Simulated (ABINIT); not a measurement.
# CsPbF3 (Pm-3m): G0W0 with ABINIT, start to end, part 3 of 3

Aim: the G0W0 gap of CsPbF3 (Pm-3m) on PBEsol with spin-orbit coupling, step by step.

ABINIT 10.8.3; PBEsol and many-body steps on it, plane waves. Known limits of the many-body steps: not at the basis limit; screening head approximate; coarse k mesh.

So far. Step 4 (Empty states on the mesh, 2×2×2 mesh, 172 bands): On this mesh the gap is 1.454 eV. Step 5 (Screening, 2×2×2 mesh, 158 bands, screening to 98 eV): Local fields lower ε∞ by 11 %. On a Γ-centred mesh this coarse the value itself is usually too large, while a short band sum pulls it down.

### Step 6. Self-energy, 2×2×2 mesh, 158 bands, screening to 98 eV

The self-energy is evaluated for the states that the input lists, and the levels follow from it, in one-shot runs by the linearised quasiparticle equation.

This step: G0W0 on PBEsol with spin-orbit coupling, plane waves, norm-conserving pseudopotentials.

Input file run.abi:

```
acell 3*1.0 Angstrom
rprim 
  4.774800000000 0.000000000000 0.000000000000
  0.000000000000 4.774800000000 0.000000000000
  0.000000000000 0.000000000000 4.774800000000
ntypat 3
znucl 55 82 9
natom 5
typat 1 2 3 3 3
xred 
  0.500000000000 0.500000000000 0.500000000000
  0.000000000000 0.000000000000 0.000000000000
  0.500000000000 0.000000000000 0.000000000000
  0.000000000000 0.500000000000 0.000000000000
  0.000000000000 0.000000000000 0.500000000000
pp_dirpath "pseudos"
pseudos "Cs.upf, Pb.upf, F.upf"
ecut 36
nspinor 2
ngkpt 2 2 2
nshiftk 1
shiftk 0 0 0
kptopt 1
chksymbreak 0
istwfk *1
occopt 1
irdwfk 1
optdriver 4
nband 158
gwcalctyp 0
ecutsigx 36
symsigma 0
nkptgw 2
kptgw 
  0.5000000000 0.5000000000 0.5000000000
  0.0000000000 0.0000000000 0.0000000000
bdgw 
  47 58
  49 58
ecuteps 3.6
irdscr 1
ppmodel 1
indata_prefix "in"
outdata_prefix "out"
tmpdata_prefix "tmp"
```

Run with:

```sh
$ OMP_NUM_THREADS=1 mpirun -n 8 abinit run.abi > log
```

Numbers of over 12 decimals in the logs are rounded to 6 here.

The log of the run:

```text
.Version 10.8.3 of ABINIT. v10.8.2 released Aug 2026.

 Symmetries : space group Pm -3 m (#221); Bravais cP (primitive cubic)
[... echo of the input left out ...]
== DATASET  1 ==================================================================
-   mpi_nproc: 8, omp_nthreads: 1 (-1 if OMP is not activated)

--- !DatasetInfo
iteration_state: {dtset: 1, }
dimensions: {natom: 5, nkpt: 4, mband: 158, nsppol: 1, nspinor: 2, nspden: 1, mpw: 7624, }
cutoff_energies: {ecut:  36.0, pawecutdg:  -1.0, }
electrons: {nelect:   5.20000000E+01, charge:   0.00000000E+00, occopt:   1.00000000E+00, tsmear:   1.00000000E-02, }

 SIGMA: Calculation of the GW corrections

 Based on a program developped by R.W. Godby, V. Olevano, G. Onida, and L. Reining.
 Incorporated in ABINIT by V. Olevano, G.-M. Rignanese, and M. Torrent.
.Using double precision arithmetic ; gwpc =  8

[... cell and pseudopotentials left out ...]
--------------------------------------------------------------------------------

 ==== K-mesh for the wavefunctions ====
 Number of points in the irreducible wedge :     4
[... list of points left out ...]
 Together with 48 symmetry operations and time-reversal symmetry
 yields     8 points in the full Brillouin Zone.

 ==== Q-mesh for screening function ====
 Number of points in the irreducible wedge :     4
[... list of points left out ...]
 Together with 48 symmetry operations and time-reversal symmetry
 yields     8 points in the full Brillouin Zone.

 vcoul_init : cutoff-mode = AUXILIARY_FUNCTION
 q-points for optical limit:   1
     1)      0.000010    0.000020    0.000030
 setmesh: FFT mesh size selected  =    50x   50x   50
          total number of points  =       125000

 Number of electrons calculated from density =   52.0000; Expected =   52.0000
 average of density, n =  0.070785
 r_s =    1.4997
 omega_plasma =   25.6641 [eV]

 === KS Band Gaps ===
  >>>> For spin  1
   Minimum direct gap =   1.4544 [eV], located at k-point      :   0.5000  0.5000  0.5000
   Fundamental gap    =   1.4544 [eV], Top of valence bands at :   0.5000  0.5000  0.5000
                                       Bottom of conduction at :   0.5000  0.5000  0.5000
 SIGMA fundamental parameters:
 PLASMON POLE MODEL  1
 number of plane-waves for SigmaX                 7521
 number of plane-waves for SigmaC and W            251
 number of plane-waves for wavefunctions          7521
 number of bands                                   158
 number of independent spin polarizations            1
 number of spinorial components                      2
 number of k-points in IBZ                           4
 number of q-points in IBZ                           4
 number of symmetry operations                      48
 number of k-points in BZ                            8
 number of q-points in BZ                            8
 number of frequencies for dSigma/dE                 9
 frequency step for dSigma/dE [eV]                0.25
 number of omega for Sigma on real axis              0
 max omega for Sigma on real axis  [eV]           0.00
 zcut for avoiding poles [eV]                     0.10

 EPSILON^-1 parameters (SCR file):
 dimension of the eps^-1 matrix on file            251
 dimension of the eps^-1 matrix used               251
 number of plane-waves for wavefunctions          7521
 number of bands                                   158
 number of q-points in IBZ                           4
 number of frequencies                               2
 number of real frequencies                          1
 number of imag frequencies                          1

 matrix elements of self-energy operator (all in [eV])

 Perturbative Calculation

--- !SelfEnergy_ee
iteration_state: {dtset: 1, }
kpoint     : [   0.500,    0.500,    0.500, ]
spin       : 1
KS_gap     :    1.454
QP_gap     :    3.037
Delta_QP_KS:    1.583
data: !SigmaeeData |
     Band     E0 <VxcDFT>   SigX SigC(E0)      Z dSigC/dE  Sig(E)    E-E0       E
       47   0.664 -21.827 -29.357   6.316   0.749  -0.336 -22.735  -0.908  -0.245
       48   0.664 -21.827 -29.360   6.321   0.749  -0.336 -22.734  -0.907  -0.244
       49   0.664 -21.827 -29.359   6.320   0.749  -0.336 -22.734  -0.908  -0.244
       50   0.664 -21.827 -29.357   6.319   0.749  -0.336 -22.733  -0.906  -0.243
       51   4.270 -21.825 -25.648   3.699   0.787  -0.270 -21.923  -0.097   4.173
       52   4.270 -21.825 -25.648   3.701   0.787  -0.270 -21.921  -0.096   4.175
       53   5.725 -11.333  -6.884  -2.679   0.840  -0.190  -9.846   1.487   7.212
       54   5.725 -11.333  -6.884  -2.680   0.840  -0.190  -9.846   1.487   7.212
       55   7.133  -9.986  -5.629  -2.959   0.843  -0.187  -8.808   1.178   8.311
       56   7.133  -9.986  -5.668  -2.965   0.842  -0.188  -8.847   1.139   8.272
[...]
--- !SelfEnergy_ee
iteration_state: {dtset: 1, }
kpoint     : [   0.000,    0.000,    0.000, ]
spin       : 1
KS_gap     :    8.094
QP_gap     :    9.867
Delta_QP_KS:    1.773
data: !SigmaeeData |
     Band     E0 <VxcDFT>   SigX SigC(E0)      Z dSigC/dE  Sig(E)    E-E0       E
[...]
54   8.625  -7.827  -3.458  -3.316   0.851  -0.174  -6.931   0.896   9.521
       55   8.743  -7.586  -3.323  -3.179   0.850  -0.177  -6.665   0.921   9.664
       56   8.743  -7.586  -3.323  -3.179   0.850  -0.177  -6.665   0.921   9.664
       57   8.743  -7.586  -3.323  -3.179   0.850  -0.177  -6.665   0.921   9.664
       58   8.743  -7.586  -3.323  -3.179   0.850  -0.177  -6.665   0.921   9.664

== END DATASET(S) ==============================================================
================================================================================

 -outvars: echo values of variables after computation  --------
           etotal      0.0000000000E+00
            nband         158
             nkpt           4
          spgroup         221
 [... the other variables as echoed above ...]

 Calculation completed.
```

Elapsed: 35 s, on 8 MPI ranks of Arm Neoverse V1, shared host; peak memory 3.1 GiB.

This step gave:

```yaml
g0w0_gap_on_the_points_computed: 3.037 eV
starting_gap_on_the_mesh: 1.454 eV
k_of_the_valence_top: 0.5, 0.5, 0.5
k_of_the_conduction_bottom: 0.5, 0.5, 0.5
z_at_the_valence_top: 0.787
z_at_the_conduction_bottom: 0.84
least_direct_g0w0_gap_on_the_computed_points: 3.037 eV
```

The gap on the mesh goes from 1.45 eV to 3.04 eV, a correction of +1.58 eV.

Limits: finite bands, cutoff and mesh; screening head approximate; coarse k mesh. v1 is the top filled band, c1 the lowest empty one. The levels before and after the correction (eV, zero at the valence-band top of each column):

|  | conduction bottom | valence top |
| --- | --- | --- |
| Kohn-Sham | 1.45 | 0.00 |
| G0W0 | 3.04 | 0.00 |

|  | level | energy (eV) |
| --- | --- | --- |
| Kohn-Sham | (0.5 0.5 0.5) v6-v3 | -3.607 |
| Kohn-Sham | (0.5 0.5 0.5) v2-v1 | 0.000 |
| Kohn-Sham | (0.5 0.5 0.5) c1-c2 | 1.454 |
| Kohn-Sham | (0.5 0.5 0.5) c3 | 2.863 |
| Kohn-Sham | (0.5 0.5 0.5) c4 | 2.863 |
| Kohn-Sham | (0.5 0.5 0.5) c5 | 2.863 |
| Kohn-Sham | (0.5 0.5 0.5) c6 | 2.863 |
| G0W0 | (0.5 0.5 0.5) v6-v3 | -4.420 |
| G0W0 | (0.5 0.5 0.5) v2-v1 | -0.002 |
| G0W0 | (0.5 0.5 0.5) c1-c2 | 3.037 |
| G0W0 | (0.5 0.5 0.5) c3 | 4.136 |
| G0W0 | (0.5 0.5 0.5) c4 | 4.097 |
| G0W0 | (0.5 0.5 0.5) c5 | 4.132 |
| G0W0 | (0.5 0.5 0.5) c6 | 4.100 |

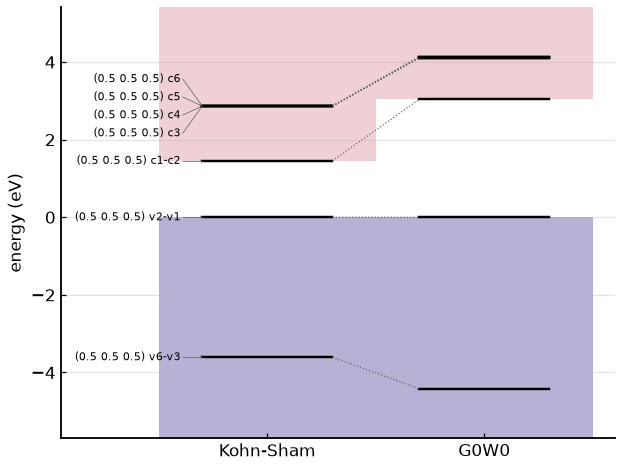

Levels before and after the correction. Shaded: valence and conduction bands.

### Step 7. Where the time went

Times are wall times on 8 MPI ranks of Arm Neoverse V1, shared host, good to a factor of about two.

| step | time | share | memory (GiB) |
| --- | --- | --- | --- |
| ground state | 3.3 min | 29 % | 0.91 |
| bands along the symmetry lines | 4 min | 36 % | 1.1 |
| empty states on the mesh | 3 min | 26 % | 0.76 |
| screening | 23 s | 3 % | 3.2 |
| self-energy | 35 s | 5 % | 3.1 |

### Step 8. What came out

| Quantity | Value |
| --- | --- |
| PBEsol gap | 1.45 eV, direct |
| G0W0 gap on the mesh | 3.04 eV |
| GW settings | 2×2×2 mesh, 158 bands, screening to 98 eV, Godby-Needs plasmon pole |
| known limits | not at the basis limit; screening head approximate; coarse k mesh |

G0W0 moves the gap on the mesh from 1.45 eV to 3.04 eV (+1.58 eV), with Z of 0.79 and 0.84 at the edges. Local fields lower the RPA ε∞ on this mesh from 8.57 to 7.62; a Γ-centred mesh this coarse tends to raise both, most where the direct gap is narrow, while a short band sum lowers them. Only 2 of the mesh's irreducible points were corrected, so a valley elsewhere could overtake. Bands and cutoff are finite, so the gap is not at the basis limit. The miss can reach some tenths of an eV and take either sign; the mesh is an error of its own. In the G0W0 run levels were corrected at 2 k points alone, so a gap called «on the mesh» is the least over those, and an edge elsewhere would be missed. The 2×2×2 mesh is coarse for this cell, which bears on the long-range parts of exchange and screening. This is the ideal cubic cell; many perovskites, halides above all, are cubic only on average, and local tilts or off-centring can widen the gap. The long-wavelength limit of the screening leaves out the non-local commutator, which shifts ε∞.

[Paths, hosts, dates, memory and timing lines, banners, echoed tables and standing remarks are left out of the program output.]

[Logs are printed without paths, hosts, clocks, repeated set-up lines and the standing remarks that a program may print on its own settings, such as how far it seeks lower states.]

[Runs of the session that timed out or met a known fault of the program may be left out.]

[Hosts, paths, dates, database ids (printed as entryN), source tags and the programs' standing remarks are cut or masked in the printed files.]

[G0W0 gaps are taken among the corrected bands and points alone; a level outside them can change the order at an edge.]

[Where the unnamed code stands beside ABINIT at settings called matched, ABINIT's density can come from a denser mesh and the files from another edition; pairs whose starting gaps differed by over 0.03 eV were left out, so agreement reads better than it is.]
